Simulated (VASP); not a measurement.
# Zr2Ir: the relaxed cell at several levels, part 2 of 3

How much does the cell of Zr2Ir depend on the functional? The start is a computed cell from the Materials Project.

VASP 6.6.1, plane waves and PAW; the level of theory is named at each step.

Still holding for the runs below: The k-mesh is coarse for a metal.

So far. Step 2 (Relaxation with LDA): It ends with a largest force of 0.005 eV/Å and a pressure of 0.00 GPa. The conventional cell has a = 6.423 and c = 5.602 Å.

### 3. Relaxation with PBEsol

This step: PBEsol; plane waves and PAW (Zr_sv, Ir) (VASP 6.6.1).

PBEsol restores the gradient expansion of exchange and is tuned for the cells of solids.

INCAR reads:

```
SYSTEM = Zr2Ir
PREC = Accurate
ENCUT = 520
EDIFF = 1E-06
NELM = 100
ISMEAR = -1
SIGMA = 0.05
LREAL = .FALSE.
ALGO = Normal
GGA = PS
NBANDS = 40
LASPH = .TRUE.
LORBIT = 11
LWAVE = .FALSE.
LCHARG = .FALSE.
KPAR = 4
IBRION = 2
NSW = 60
ISIF = 3
EDIFFG = -0.01
```

POSCAR reads:

```
Zr2Ir
1.0
   -3.2508875500      3.2508875500      2.8968374800
    3.2508875500     -3.2508875500      2.8968374800
    3.2508875500      3.2508875500     -2.8968374800
Zr Ir
4 2
Direct
    0.6739740600      0.1739740600      0.8479481200
    0.3260259400      0.8260259400      0.1520518800
    0.8260259400      0.6739740600      0.5000000000
    0.1739740600      0.3260259400      0.5000000000
    0.7500000000      0.7500000000      0.0000000000
    0.2500000000      0.2500000000      0.0000000000
```

KPOINTS reads:

```
Automatic mesh
0
Gamma
6 6 6
0 0 0
```

The projector-augmented-wave data sets are Zr_sv and Ir (PBE family, release 64).

Launch:

```
$ mpirun -np 4 vasp_std
```

Output:

```text
[banner, memory and clock lines left out]
running    4 mpi-ranks, on    1 nodes
 distrk:  each k-point on    1 cores,    4 groups
 distr:  one band on    1 cores,    1 groups

 POSCAR found type information on POSCAR ZrIr
 POSCAR found :  2 types and       6 ions
 [... a notice as in an earlier step ...]

 LDA part: xc-table for (Slater+PW92), standard interpolation
 POSCAR, INCAR and KPOINTS ok, starting setup
 FFT: planning ... GRIDC
 FFT: planning ... GRID_SOFT
 FFT: planning ... GRID
 WAVECAR not read
 entering main loop
       N       E                     dE             d eps       ncg     rms          rms(c)
DAV:   1     0.770013695388E+03    0.77001E+03   -0.33050E+04  2400   0.165E+03
DAV:   2     0.133115060089E+02   -0.75670E+03   -0.73316E+03  2528   0.508E+02
DAV:   3    -0.557862800211E+02   -0.69098E+02   -0.66459E+02  3864   0.128E+02
DAV:   4    -0.627123329338E+02   -0.69261E+01   -0.68213E+01  3696   0.355E+01
DAV:   5    -0.631522317597E+02   -0.43990E+00   -0.43935E+00  3864   0.833E+00    0.277E+01
DAV:   6    -0.605281297152E+02    0.26241E+01   -0.38702E+00  2712   0.117E+01    0.109E+01
DAV:   7    -0.599956741549E+02    0.53246E+00   -0.26679E+00  3728   0.104E+01    0.232E+00
DAV:   8    -0.599885516450E+02    0.71225E-02   -0.27475E-01  3440   0.261E+00    0.166E+00
DAV:   9    -0.599869292371E+02    0.16224E-02   -0.12144E-01  3528   0.234E+00    0.515E-01
DAV:  10    -0.599831433645E+02    0.37859E-02   -0.18456E-02  3376   0.883E-01    0.505E-02
DAV:  11    -0.599832153070E+02   -0.71943E-04   -0.11691E-03  3424   0.143E-01    0.381E-02
DAV:  12    -0.599832136526E+02    0.16544E-05   -0.92954E-05  3568   0.545E-02    0.143E-02
DAV:  13    -0.599832137336E+02   -0.80998E-07   -0.46383E-06  2728   0.156E-02
   1 F= -.59983214E+02 E0= -.59956127E+02  d E =-.599832E+02
 curvature:   0.00 expect dE= 0.000E+00 dE for cont linesearch  0.000E+00
 trial: gam= 0.00000 g(F)=  0.221E-03 g(S)=  0.281E+00 ort = 0.000E+00 (trialstep = 0.100E+01)
 search vector abs. value=  0.281E+00
 bond charge predicted
       N       E                     dE             d eps       ncg     rms          rms(c)
DAV:   1    -0.631551044816E+02   -0.31719E+01   -0.11626E+02  2424   0.837E+01    0.232E+01
DAV:   2    -0.606374128673E+02    0.25177E+01   -0.13527E+01  3088   0.278E+01    0.629E+00
DAV:   3    -0.599424857624E+02    0.69493E+00   -0.42345E+00  3608   0.130E+01    0.371E+00
DAV:   4    -0.597696637051E+02    0.17282E+00   -0.14324E+00  3632   0.694E+00    0.286E+00
DAV:   5    -0.598139342887E+02   -0.44271E-01   -0.11311E-01  3880   0.130E+00    0.155E+00
DAV:   6    -0.598464849856E+02   -0.32551E-01   -0.14307E-01  3584   0.132E+00    0.272E-01
DAV:   7    -0.598468315376E+02   -0.34655E-03   -0.84763E-03  3520   0.426E-01    0.174E-01
DAV:   8    -0.598469505394E+02   -0.11900E-03   -0.60640E-04  3304   0.157E-01    0.473E-02
DAV:   9    -0.598469353807E+02    0.15159E-04   -0.80743E-05  3264   0.542E-02    0.106E-02
DAV:  10    -0.598469342398E+02    0.11409E-05   -0.77947E-06  3056   0.164E-02    0.200E-03
DAV:  11    -0.598469351102E+02   -0.87042E-06   -0.38454E-07  1800   0.503E-03
   2 F= -.59846935E+02 E0= -.59820791E+02  d E =0.136279E+00
[... from here on, the cycles between the ionic steps are left out ...]
   3 F= -.60033355E+02 E0= -.60006731E+02  d E =-.501418E-01
   4 F= -.60033370E+02 E0= -.60006754E+02  d E =-.501564E-01
   5 F= -.60041813E+02 E0= -.60013894E+02  d E =-.844321E-02
   6 F= -.60049678E+02 E0= -.60019153E+02  d E =-.163077E-01
   7 F= -.60054507E+02 E0= -.60023197E+02  d E =-.482949E-02
   8 F= -.60054558E+02 E0= -.60023176E+02  d E =-.487987E-02
   9 F= -.60054312E+02 E0= -.60022985E+02  d E =0.245332E-03
 trial-energy change:    0.000245  1 .order    0.000237   -0.000385    0.000859
 step:   0.3843(harm=  0.3957)  dis= 0.00028  next Energy=   -60.054615 (dE=-0.578E-04)
 bond charge predicted
       N       E                     dE             d eps       ncg     rms          rms(c)
DAV:   1    -0.600571909663E+02   -0.28789E-02   -0.11082E-01  2432   0.257E+00    0.552E-01
DAV:   2    -0.600553414983E+02    0.18495E-02   -0.12324E-02  3144   0.817E-01    0.191E-01
DAV:   3    -0.600547669175E+02    0.57458E-03   -0.37571E-03  3592   0.383E-01    0.111E-01
DAV:   4    -0.600545653351E+02    0.20158E-03   -0.15869E-03  3600   0.228E-01    0.735E-02
DAV:   5    -0.600545971063E+02   -0.31771E-04   -0.97493E-05  3360   0.441E-02    0.379E-02
DAV:   6    -0.600546153204E+02   -0.18214E-04   -0.11922E-04  3568   0.386E-02    0.754E-03
DAV:   7    -0.600546155270E+02   -0.20665E-06   -0.79864E-06  2640   0.134E-02
  10 F= -.60054616E+02 E0= -.60023250E+02  d E =-.578579E-04
 curvature:  -0.25 expect dE=-0.183E-04 dE for cont linesearch -0.604E-06
 trial: gam= 0.33672 g(F)=  0.651E-05 g(S)=  0.659E-04 ort =-0.304E-04 (trialstep = 0.110E+01)
 search vector abs. value=  0.958E-04
 reached required accuracy - stopping structural energy minimisation
```

Run time: 6.8 min. Hardware: 4 MPI ranks of Intel Xeon Platinum 8488C (Sapphire Rapids), shared host; peak memory 1.3 GiB; 27 min of CPU time.

From OUTCAR (step 3):

```text
 Found     30 irreducible k-points:

   NELECT =      66.0000    total number of electrons

 E-fermi :   9.2605

 k-point     1 :       0.0000    0.0000    0.0000
  band No.  band energies     occupation
    ...
     27       7.3030      2.00000
     28       7.9687      2.00000
     29       8.5557      2.00000
     30       8.5557      2.00000
     31       8.9547      1.99560
     32       9.7063      0.00027
     33       9.7063      0.00027
     34       9.7143      0.00023
     35       9.7143      0.00023
     36       9.7490      0.00011
    ...

 k-point     2 :       0.1667    0.0000   -0.0000
  band No.  band energies     occupation
    ...
     30       8.6598      1.99999
     31       8.7981      1.99981
     32       8.8133      1.99974
     33       9.0264      1.98167
     34       9.1003      1.92191
     35      10.0222      0.00000
     36      10.0951      0.00000
     37      10.2518      0.00000
     38      10.7120      0.00000
     39      11.1150      0.00000
    ...

  Total        0.0596067      0.0596067     -0.0329285      0.0000000     -0.0000000      0.0000000
  in kB        0.8089952      0.8089952     -0.4469126      0.0000000     -0.0000000      0.0000000
  external PRESSURE =       0.3903592 kB  Pullay stress =       0.0000000 kB

  energy-cutoff  :      520.00
  volume of cell :      118.05
      direct lattice vectors                 reciprocal lattice vectors
    -3.229015083  3.229015083  2.830476506     0.000000000  0.154845978  0.176648702
     3.229015083 -3.229015083  2.830476506     0.154845978  0.000000000  0.176648702
     3.229015083  3.229015083 -2.830476506     0.154845978  0.154845978  0.000000000

 POSITION                                       TOTAL-FORCE (eV/Angst)
 -----------------------------------------------------------------------------------
      1.09292      4.32194     -0.00000        -0.004107     -0.004107     -0.000000
      2.13609     -1.09292      2.83048         0.004107      0.004107      0.000000
      1.09292      2.13609      2.83048        -0.004107      0.004107     -0.000000
      2.13609      1.09292     -0.00000         0.004107     -0.004107      0.000000
      0.00000      0.00000      4.24571        -0.000000      0.000000     -0.000000
      0.00000      0.00000      1.41524        -0.000000      0.000000     -0.000000
 -----------------------------------------------------------------------------------
    total drift:                               -0.000000      0.000000     -0.000000

  FREE ENERGIE OF THE ION-ELECTRON SYSTEM (eV)
  ---------------------------------------------------
  free  energy   TOTEN  =       -60.0546155270 eV

  energy  without entropy=      -59.9918847606  energy(sigma->0) =      -60.02325014

 total charge
# of ion       s       p       d       tot
------------------------------------------
    1        2.222   5.981   1.620   9.824
    2        2.222   5.981   1.620   9.824
    3        2.222   5.981   1.620   9.824
    4        2.222   5.981   1.620   9.824
    5        0.813   0.613   7.099   8.526
    6        0.813   0.613   7.099   8.526
--------------------------------------------------
tot         10.516  25.152  20.678  56.345

[... 9 parts as in an earlier step ...]

[... 5 further parts left out ...]
```

CONTCAR:

```
Zr2Ir
   1.00000000000000
    -3.2290150827232869    3.2290150827232869    2.8304765059293322
     3.2290150827232869   -3.2290150827232869    2.8304765059293322
     3.2290150827232869    3.2290150827232869   -2.8304765059293322
  Zr              Ir
     4     2
Direct
     0.6692347842732315    0.1692347842732317    0.8384695685464635
     0.3307652157267683    0.8307652157267685    0.1615304314535367
     0.8307652157267685    0.6692347842732315    0.5000000000000000
     0.1692347842732317    0.3307652157267683    0.5000000000000000
     0.7500000000000000    0.7500000000000000    0.0000000000000000
     0.2500000000000000    0.2500000000000000    0.0000000000000000
```

The PAW data sets were made with PBE, which is usual practice but a small mismatch for other functionals.

Step by step:

| step | energy less that of the first step (eV) | largest force (eV/Å) | pressure (GPa) | volume (Å³) |
| --- | --- | --- | --- | --- |
| 1 | 0.0000 | 0.0338 | -4.42 | 122.46 |
| 2 | 0.1363 | 0.5742 | 10.11 | 112.75 |
| 3 | -0.0501 | 0.2019 | 0.02 | 119.05 |
| 4 | -0.0502 | 0.2054 | 0.10 | 118.98 |
| 5 | -0.0586 | 0.1732 | 0.05 | 118.81 |
| 6 | -0.0665 | 0.1109 | -0.04 | 118.43 |
| 7 | -0.0713 | 0.0131 | -0.12 | 118.19 |
| 8 | -0.0713 | 0.0020 | -0.14 | 118.17 |
| 9 | -0.0711 | 0.0144 | 0.39 | 117.77 |
| 10 | -0.0714 | 0.0058 | 0.04 | 118.05 |

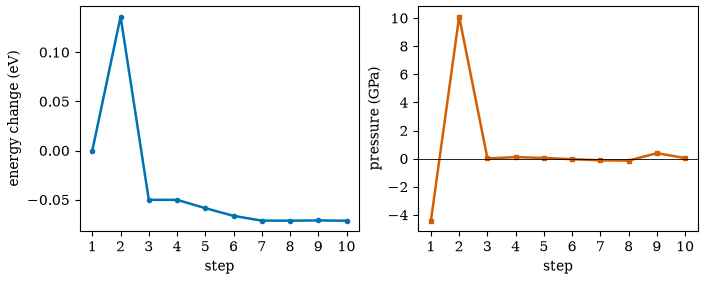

Energy and pressure along the relaxation.

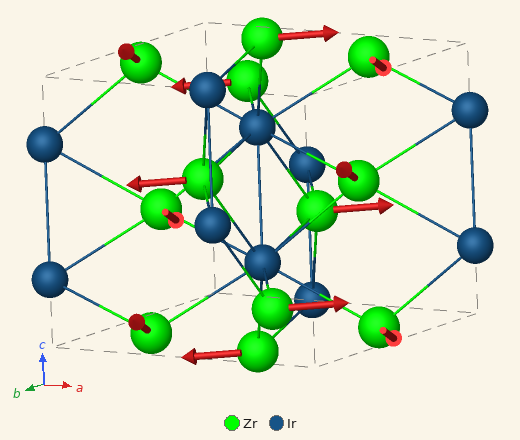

Displacements in the relaxation, exaggerated, measured against the changing cell; the longest in the cell stands for 0.04 Å. Some periodic images of atoms are drawn too.

| conventional cell, symmetrised | before | after | change |
| --- | --- | --- | --- |
| a (Å) | 6.502 | 6.458 | -0.7 % |
| b (Å) | 6.502 | 6.458 | -0.7 % |
| c (Å) | 5.794 | 5.661 | -2.3 % |
| volume (Å³/atom) | 20.41 | 19.67 | -3.6 % |

The atoms that moved most (Å, as changes of fractional coordinates times the final cell):

| atom | dx | dy | dz | length |
| --- | --- | --- | --- | --- |
| Zr3 | -0.031 | 0.031 | 0.000 | 0.043 |
| Zr4 | 0.031 | -0.031 | 0.000 | 0.043 |
| Zr2 | 0.031 | 0.031 | 0.000 | 0.043 |
| Zr1 | -0.031 | -0.031 | 0.000 | 0.043 |

The relaxed structure:

```xyz
6
Lattice="-3.2290 3.2290 2.8305 3.2290 -3.2290 2.8305 3.2290 3.2290 -2.8305" Properties=species:S:1:pos:R:3 pbc="T T T"
Zr    1.0929    4.3219    0.0000
Zr    2.1361   -1.0929    2.8305
Zr    1.0929    2.1361    2.8305
Zr    2.1361    1.0929    0.0000
Ir    0.0000    0.0000    4.2457
Ir    0.0000    0.0000    1.4152
```

This step gave:

* free energy (TOTEN): -60.0546 eV
* energy at zero smearing: -60.0233 eV
* Fermi energy: 9.261 eV
* pressure: 0.03904 GPa
* SCF cycles over all ionic steps: 86

It ends at 19.67 Å³/atom, -3.6 % from the start, with 0.04 GPa left. The conventional cell has a = 6.458 and c = 5.661 Å.

### 4. Relaxation with r2SCAN

This step: r2SCAN; plane waves and PAW (Zr_sv, Ir) (VASP 6.6.1).

r2SCAN adds the kinetic-energy density, costs more than a GGA and is run with LASPH.

INCAR: that of step 3 with these lines changed.

```diff
@@ -9,5 +9,5 @@
 ALGO = Normal
-GGA = PS
+METAGGA = R2SCAN
+LASPH = .TRUE.
 NBANDS = 40
-LASPH = .TRUE.
 LORBIT = 11
```

POSCAR is that of step 3.

KPOINTS is that of step 3.

Launch:

```
$ mpirun -np 4 vasp_std
```

Output:

```text
[banner, memory and clock lines left out]
running    4 mpi-ranks, on    1 nodes
[...]
[... a notice as in an earlier step ...]

 LDA part: xc-table for (None), standard interpolation
 POSCAR, INCAR and KPOINTS ok, starting setup
[...]
entering main loop
       N       E                     dE             d eps       ncg     rms          rms(c)
DAV:   1     0.631356574855E+03    0.63136E+03   -0.34064E+04  2400   0.170E+03
DAV:   2    -0.147684255315E+03   -0.77904E+03   -0.75526E+03  2544   0.521E+02
DAV:   3    -0.222277428615E+03   -0.74593E+02   -0.71932E+02  4008   0.131E+02
DAV:   4    -0.231310273550E+03   -0.90328E+01   -0.88922E+01  3712   0.383E+01
[...]
DAV:  13    -0.200314095176E+03    0.33246E-05   -0.47739E-05  3304   0.388E-02    0.153E-02
DAV:  14    -0.200314090903E+03    0.42730E-05   -0.69061E-06  2696   0.193E-02    0.258E-03
DAV:  15    -0.200314091871E+03   -0.96737E-06   -0.69935E-07  1848   0.530E-03
   1 F= -.20031409E+03 E0= -.20028938E+03  d E =-.200314E+03
[... from here on, the cycles between the ionic steps are left out ...]
   2 F= -.20031420E+03 E0= -.20028938E+03  d E =-.109246E-03
   3 F= -.20031420E+03 E0= -.20028939E+03  d E =-.111151E-03
   4 F= -.20031420E+03 E0= -.20028940E+03  d E =-.111023E-03
   5 F= -.20031422E+03 E0= -.20028932E+03  d E =-.163963E-04
 trial-energy change:   -0.000016  1 .order   -0.000024   -0.000047   -0.000001
 step:   0.9918(harm=  0.9918)  dis= 0.00045  next Energy=  -200.314227 (dE=-0.243E-04)
 reached required accuracy - stopping structural energy minimisation
```

Run time: 7.7 min. Hardware: 4 MPI ranks; peak memory 1.4 GiB; 31 min of CPU time.

From OUTCAR (step 4):

```text
  Total       -0.0271663     -0.0271663     -0.0275182      0.0000000     -0.0000000      0.0000000
  in kB       -0.3554931     -0.3554931     -0.3600979      0.0000000     -0.0000000      0.0000000
  external PRESSURE =      -0.3570281 kB  Pullay stress =       0.0000000 kB

 POSITION                                       TOTAL-FORCE (eV/Angst)
 -----------------------------------------------------------------------------------
      1.13102      4.38335      0.00000        -0.004252     -0.004252     -0.000000
      2.12132     -1.13102      2.89374         0.004252      0.004252      0.000000
      1.13102      2.12132      2.89374        -0.004252      0.004252     -0.000000
      2.12132      1.13102      0.00000         0.004252     -0.004252     -0.000000
      0.00000      0.00000      4.34060         0.000000     -0.000000     -0.000000
      0.00000      0.00000      1.44687         0.000000     -0.000000     -0.000000
 -----------------------------------------------------------------------------------
    total drift:                                0.000000      0.000000      0.000000

  FREE ENERGIE OF THE ION-ELECTRON SYSTEM (eV)
  ---------------------------------------------------
  free  energy   TOTEN  =      -200.3142192897 eV

  energy  without entropy=     -200.2644261073  energy(sigma->0) =     -200.28932270

[... 2 parts as in an earlier step ...]

[... 2 further parts left out ...]
[key lines of the parts left out:]
E-fermi :   9.0488
```

Step by step:

| step | energy less that of the first step (eV) | largest force (eV/Å) | pressure (GPa) | volume (Å³) |
| --- | --- | --- | --- | --- |
| 1 | 0.0000 | 0.0070 | -0.04 | 122.46 |
| 2 | -0.0001 | 0.0130 | 0.06 | 122.36 |
| 3 | -0.0001 | 0.0127 | 0.06 | 122.36 |
| 4 | -0.0001 | 0.0117 | 0.04 | 122.38 |
| 5 | -0.0001 | 0.0060 | -0.04 | 122.44 |

| conventional cell, symmetrised | before | after | change |
| --- | --- | --- | --- |
| a (Å) | 6.502 | 6.505 | +0.0 % |
| b (Å) | 6.502 | 6.505 | +0.0 % |
| c (Å) | 5.794 | 5.787 | -0.1 % |
| volume (Å³/atom) | 20.41 | 20.41 | -0.0 % |

Final coordinates:

```cif
data_structure
_symmetry_space_group_name_H-M 'P 1'
_symmetry_Int_Tables_number 1
_cell_length_a 5.4341
_cell_length_b 5.4341
_cell_length_c 5.4341
_cell_angle_alpha 106.474
_cell_angle_beta 106.474
_cell_angle_gamma 115.649
_cell_volume 122.44
loop_
_atom_site_label
_atom_site_type_symbol
_atom_site_fract_x
_atom_site_fract_y
_atom_site_fract_z
_atom_site_occupancy
Zr1 Zr 0.67388 0.17388 0.84775 1
Zr2 Zr 0.32612 0.82612 0.15225 1
Zr3 Zr 0.82612 0.67388 0.50000 1
Zr4 Zr 0.17388 0.32612 0.50000 1
Ir5 Ir 0.75000 0.75000 0.00000 1
Ir6 Ir 0.25000 0.25000 0.00000 1
```

It ends at 20.41 Å³/atom, under 0.05 % from the start, with -0.04 GPa left. The conventional cell has a = 6.505 and c = 5.787 Å.

(Part 2 of 3 ends here.)

[Lines on the potential files, build, host, timing and source positions are cut from VASP's logs without a mark.]

[Logs are printed without paths, hosts, clocks, repeated set-up lines and the standing remarks that a program may print on its own settings, such as how far it seeks lower states.]

[Hosts, paths, dates, database ids (printed as entryN), source tags and the programs' standing remarks are cut or masked in the printed files.]

[A measured line is paired with the nearest computed mode of its activity, which favours agreement.]

[In band tables of VASP the shares of atoms and orbitals are scaled to a sum of 1 inside the atoms' spheres.]
